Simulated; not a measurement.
# BH3F (doublet): the correlation ladder at distance B1–H4 along a hydrogen transfer = 1.333 Å, cc-pVDZ

Aim: climb from Hartree-Fock through coupled cluster and multireference methods for BH3F (doublet) at one geometry and basis, and see what each rung misses.

The runs use an electronic-structure code, Gaussian basis; cc-pVDZ, core rule «outside noble gas», up to 2 orbitals frozen.

To be run: UHF; CCSD(T) on ROHF; CCSD(T) on UHF; BCCD(T) on ROHF; CISD; CCSDT(Q) on ROHF; CCSDT(Q) on UHF; CASSCF and MRCISD+Q, 3 electrons in 3 orbitals; CASSCF and NEVPT2, 3 electrons in 3 orbitals.

14 further runs of the same task are left out: 9 for a known fault of the program, 4 that didn't finish, 1 set aside as unsound or not needed.

### Step 1. The system

The geometry derives from fragments relaxed apart (PBE0/def2-TZVP) and kept rigid, so it is no stationary point. A hydrogen atom is moved between rigid fragments.

5 atoms, charge 0, spin multiplicity 2.

Atoms are counted from 1 here; the program's logs count them from 0.

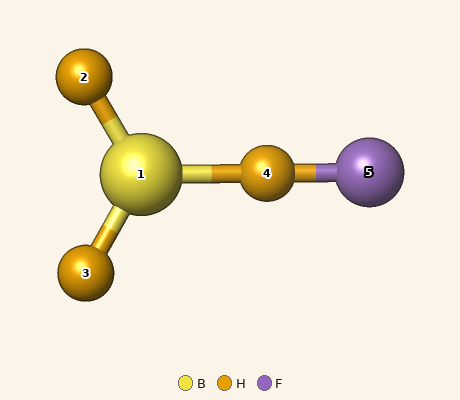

The geometry (boron yellow, hydrogen amber, fluorine purple); atoms are numbered from 1 in the order of the file.

Geometry (Å):

```xyz
5
charge 0, multiplicity 2
B    -1.4034    0.0000    0.0000
H    -2.0002    1.0336    0.0000
H    -2.0002   -1.0336    0.0000
H    -0.0704    0.0000    0.0000
F     1.0146    0.0000    0.0000
```

In the tables R marks a restricted open-shell determinant and U an unrestricted one; 'pair' is the active space of 3 electrons in 3 orbitals; energies count from the table's Hartree-Fock row.

### Step 2. UHF

The input, in.yaml:

```yaml
crystal:
  periodic: [false, false, false]
  atoms:
    - {symbol: B, position_ang: [-1.403419, 0.000000, 0.000000]}
    - {symbol: H, position_ang: [-2.000153, 1.033571, 0.000000]}
    - {symbol: H, position_ang: [-2.000153, -1.033571, 0.000000]}
    - {symbol: H, position_ang: [-0.070419, 0.000000, 0.000000]}
    - {symbol: F, position_ang: [1.014581, 0.000000, 0.000000]}
basis:
  gaussian: {orbitals: cc-pVDZ}
magnetization: {spin_polarized: true, initial_magnetization: 1}
hamiltonian: {xc: hf}
output: {orbitals: {seedname: orbitals}}
```

On the command line:

```console
$ dft run in.yaml --threads 1 --pin off --events-out ev --progress --plain --max-ram 2393MiB
```

Log:

```text
Functional definition: HF
  name "HF"
  cite "Fock, Z. Phys. 61, 126 (1930) doi:10.1007/BF01340294"
  parent pbe
  exchange = exact_x
  correlation = 0
386 factors; integrals over basis functions are off by at most 1.7e-3 eV
mean field evaluation 1: about -3419.3420 eV, gradient 1.9e1 eV
mean field evaluation 2: about -3419.3627 eV, gradient 1.9e1 eV
mean field evaluation 4: about -3421.3742 eV, gradient 2.5e0 eV
mean field evaluation 8: about -3421.4914 eV, gradient 2.4e-1 eV
mean field evaluation 16: about -3414.6223 eV, gradient 2.7e1 eV
mean field -3421.49309854 eV, -125.7375521999 hartree, gradient 1.2e-5 eV, S^2 0.771041; 0 other end points of the search recorded, 0 dependent functions left out
reference -3421.49309854 eV, -125.7375521999 hartree; 9, 8 occupied and 34, 35 virtual orbitals, 386 factors
Total energy: -3421.49309854 eV, -125.7375521999 hartree
```

It took 0.18 s on 1 thread of Arm Neoverse V2, shared host.

From the report: ⟨S²⟩ of the determinant 0.771 (pure doublet: 0.75).

### Step 3. CCSD(T) on ROHF

in.yaml: that of step 2 with these lines changed.

```diff
@@ -10,4 +10,4 @@
   gaussian: {orbitals: cc-pVDZ}
-magnetization: {spin_polarized: true, initial_magnetization: 1}
-hamiltonian: {xc: hf}
-output: {orbitals: {seedname: orbitals}}
+magnetization: {spin_polarized: false, initial_magnetization: 1}
+correlation: {method: ccsd_t, electrons: outside_noble_gas}
+output: {forces: true}
```

The command is unchanged.

Log, cut to the lines that bear on the results:

```text
Functional definition: HF
  name "HF"
  cite "Fock, Z. Phys. 61, 126 (1930) doi:10.1007/BF01340294"
  parent pbe
[...]
386 factors; integrals over basis functions are off by at most 1.7e-3 eV
[...]
mean field -3421.25969173 eV, -125.7289746580 hartree, gradient 9.7e-6 eV, S^2 0.750000; 4 other end points of the search recorded, 0 dependent functions left out
[...]
determinant -3421.25969173 eV, -125.7289746580 hartree, with singles and doubles -3429.78357405 eV, -126.0422215554 hartree
determinant -3418.20481269 eV, -125.6167099241 hartree, with singles and doubles -3427.15969092 eV, -125.9457956291 hartree
determinant -3418.04347059 eV, -125.6107807113 hartree, with singles and doubles -3425.76367172 eV, -125.8944928697 hartree
2 core orbitals not correlated: weight in the atoms' cores, before any rotation towards them, 1.000 or more for the frozen orbitals, at most 0.000 for the correlated occupied ones
reference -3421.25969173 eV, -125.7289746580 hartree; 7, 6 occupied and 34, 35 virtual orbitals, 386 factors
second order -7.79460791 eV of doubles, -0.11746847 eV of singles
cycle   1  -8.52422164 eV  change   -3.4e-4 eV  update   7.9e-4
[...]
cycle   8  -8.52427287 eV  change    2.4e-6 eV  update   1.2e-6
perturbative correction -0.13577283 eV, -0.0049895593 hartree
[...]
Total energy: -3429.91973742 eV, -126.0472254672 hartree
Atom 0 at    -1.403419     0.000000     0.000000 Å, force    -2.399152    -0.000000    -0.000000 eV/Å
Atom 1 at    -2.000153     1.033571     0.000000 Å, force     0.234751     0.465892    -0.000000 eV/Å
Atom 2 at    -2.000153    -1.033571     0.000000 Å, force     0.234751    -0.465892    -0.000000 eV/Å
Atom 3 at    -0.070419     0.000000     0.000000 Å, force     2.376997    -0.000000     0.000000 eV/Å
Atom 4 at     1.014581     0.000000     0.000000 Å, force    -0.447347    -0.000000     0.000000 eV/Å
Dipole moment:    -0.509659     0.000000    -0.000000 e Å
```

Run time: 4.2 s. Hardware: 1 thread of Arm Neoverse V2, shared host.

From the report: correlation -8.6600 eV; T1 0.019; largest double amplitude 0.04.

### Step 4. CCSD(T) on UHF

in.yaml: that of step 3 with these lines changed.

```diff
@@ -10,3 +10,3 @@
   gaussian: {orbitals: cc-pVDZ}
-magnetization: {spin_polarized: false, initial_magnetization: 1}
+magnetization: {spin_polarized: true, initial_magnetization: 1}
 correlation: {method: ccsd_t, electrons: outside_noble_gas}
```

Launched as before.

Log, cut to the lines that bear on the results:

```text
Functional definition: HF
  name "HF"
  cite "Fock, Z. Phys. 61, 126 (1930) doi:10.1007/BF01340294"
  parent pbe
[...]
386 factors; integrals over basis functions are off by at most 1.7e-3 eV
[...]
mean field -3421.49309854 eV, -125.7375521999 hartree, gradient 4.8e-6 eV, S^2 0.771041; 5 other end points of the search recorded, 0 dependent functions left out
determinant -3421.49309854 eV, -125.7375521999 hartree, with singles and doubles -3429.79250554 eV, -126.0425497818 hartree
determinant -3418.33631970 eV, -125.6215427176 hartree, with singles and doubles -3427.15975226 eV, -125.9457978833 hartree
determinant -3418.16993531 eV, -125.6154282039 hartree, with singles and doubles -3425.80116076 eV, -125.8958705664 hartree
determinant -3418.14337893 eV, -125.6144522749 hartree, with singles and doubles -3425.76506471 eV, -125.8945440612 hartree
[...]
reference -3421.49309854 eV, -125.7375521999 hartree; 7, 6 occupied and 34, 35 virtual orbitals, 386 factors
second order -7.57217436 eV of doubles, -0.00000000 eV of singles
cycle   1  -8.29969721 eV  change   -2.9e-4 eV  update   9.2e-4
[...]
cycle   8  -8.29987861 eV  change    3.2e-6 eV  update   1.3e-6
perturbative correction -0.12624436 eV, -0.0046393948 hartree
[...]
Total energy: -3429.91922151 eV, -126.0472065078 hartree
Atom 0 at    -1.403419     0.000000     0.000000 Å, force    -2.400222     0.000000     0.000000 eV/Å
Atom 1 at    -2.000153     1.033571     0.000000 Å, force     0.235128     0.465255    -0.000000 eV/Å
Atom 2 at    -2.000153    -1.033571     0.000000 Å, force     0.235128    -0.465255    -0.000000 eV/Å
Atom 3 at    -0.070419     0.000000     0.000000 Å, force     2.378898     0.000000    -0.000000 eV/Å
Atom 4 at     1.014581     0.000000     0.000000 Å, force    -0.448932     0.000000    -0.000000 eV/Å
Dipole moment:    -0.509925     0.000000     0.000000 e Å
```

Run time: 4.4 s. Hardware: 1 thread of Arm Neoverse V2, shared host.

From the report: ⟨S²⟩ of the determinant 0.771 (pure doublet: 0.75); correlation -8.4261 eV; T1 0.015; largest double amplitude 0.04.

### Step 5. BCCD(T) on ROHF

in.yaml: that of step 4 with these lines changed.

```diff
@@ -10,4 +10,3 @@
   gaussian: {orbitals: cc-pVDZ}
-magnetization: {spin_polarized: true, initial_magnetization: 1}
-correlation: {method: ccsd_t, electrons: outside_noble_gas}
-output: {forces: true}
+magnetization: {spin_polarized: false, initial_magnetization: 1}
+correlation: {method: bccd_t, electrons: outside_noble_gas}
```

Same command.

Log, cut to the lines that bear on the results:

```text
Functional definition: HF
  name "HF"
  cite "Fock, Z. Phys. 61, 126 (1930) doi:10.1007/BF01340294"
  parent pbe
[...]
386 factors; integrals over basis functions are off by at most 1.7e-3 eV
[...]
mean field -3421.25969173 eV, -125.7289746580 hartree, gradient 9.7e-6 eV, S^2 0.750000; 4 other end points of the search recorded, 0 dependent functions left out
[...]
determinant -3421.25969173 eV, -125.7289746580 hartree, with singles and doubles -3429.78357405 eV, -126.0422215554 hartree
determinant -3418.20481269 eV, -125.6167099241 hartree, with singles and doubles -3427.15969092 eV, -125.9457956291 hartree
determinant -3418.04347059 eV, -125.6107807113 hartree, with singles and doubles -3425.76367172 eV, -125.8944928697 hartree
2 core orbitals not correlated: weight in the atoms' cores, before any rotation towards them, 1.000 or more for the frozen orbitals, at most 0.000 for the correlated occupied ones
reference -3421.25969173 eV, -125.7289746580 hartree; 7, 6 occupied and 34, 35 virtual orbitals, 386 factors
second order -7.79460791 eV of doubles, -0.11746847 eV of singles
cycle   1  -8.51948774 eV  change    4.4e-3 eV  update   9.4e-3
[...]
cycle   9  -8.51597230 eV  change   -1.8e-6 eV  update   6.0e-6
perturbative correction -0.14497423 eV, -0.0053277048 hartree
Total energy: -3429.92063827 eV, -126.0472585727 hartree
```

Wall time 2.2 s (1 thread of Arm Neoverse V2, shared host).

From the report: correlation -8.6609 eV; largest double amplitude 0.04.

### Step 6. CISD

in.yaml: that of step 5 with these lines changed.

```diff
@@ -11,2 +11,2 @@
 magnetization: {spin_polarized: false, initial_magnetization: 1}
-correlation: {method: bccd_t, electrons: outside_noble_gas}
+correlation: {active_space: {ras: {orbitals: [6, 1, 34], electrons: 13, max_holes: 2, max_particles: 2}, fixed_orbitals: true}}
```

The command is unchanged.

Log:

```text
Functional definition: HF
  name "HF"
  cite "Fock, Z. Phys. 61, 126 (1930) doi:10.1007/BF01340294"
  parent pbe
  exchange = exact_x
  correlation = 0
386 factors; integrals over basis functions are off by at most 1.7e-3 eV
mean field evaluation 1: about -3419.1756 eV, gradient 2.6e1 eV
mean field evaluation 2: about -3419.1943 eV, gradient 2.6e1 eV
mean field evaluation 4: about -3421.2244 eV, gradient 2.0e0 eV
mean field evaluation 8: about -3421.2597 eV, gradient 5.8e-2 eV
mean field evaluation 16: about -3418.0346 eV, gradient 5.1e-2 eV
mean field evaluation 32: about -3415.1394 eV, gradient 3.6e1 eV
mean field -3421.25969173 eV, -125.7289746580 hartree, gradient 9.7e-6 eV, S^2 0.750000; 3 other end points of the search recorded, 0 dependent functions left out
reference -3421.25969173 eV, -125.7289746580 hartree; 9, 8 occupied and 34, 35 virtual orbitals, 386 factors
state -3429.19941529 eV, -126.0207541170 hartree
Total energy: -3429.19941529 eV, -126.0207541170 hartree
```

Run time: 2.5 s. Hardware: 1 thread of Arm Neoverse V2, shared host.

From the report: 29,323 determinants.

(Part 1 of 2 ends here.)
